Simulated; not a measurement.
# Thermal conductivity of NaF

Villiaumite (NaF), cubic, space group Fm3̄m (No. 225); a = 4.502 Å. LDA force constants from the program, at the computed lattice constants; third-order terms from a 4 × 4 × 4 supercell, between atoms up to 5.2 Å apart, 23 × 23 × 23 phonon wavevectors.

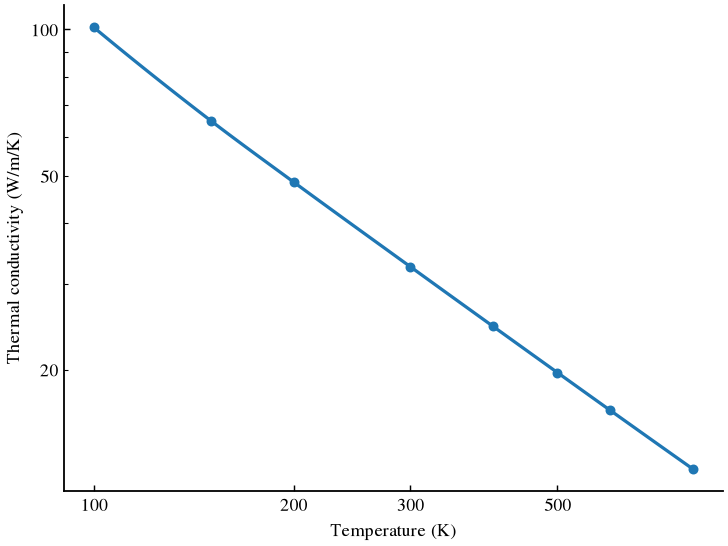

At 300 K the lattice conducts 33 W/m/K. From 300 K up the conductivity falls as T to the power −0.98, close to the 1/T that scattering between three phonons gives. Three-phonon scattering is included in the relaxation-time approximation, which counts normal processes as resistive and so tends to lie low. Four-phonon processes, which would lower the values, aren't included, nor are surfaces and defects, which limit real samples at low temperature.

The run (finite-displacement phonons and thermal conductivity, LDA, NaF, 2 atoms in the unit cell, k-mesh 8×8×8, cutoff 420 eV, supercell 4×4×4, third-order supercell 4×4×4, dense mesh 23×23×23) took 3.4 min on 1 × NVIDIA GB200 with 18 threads of Arm Neoverse V2, shared host.
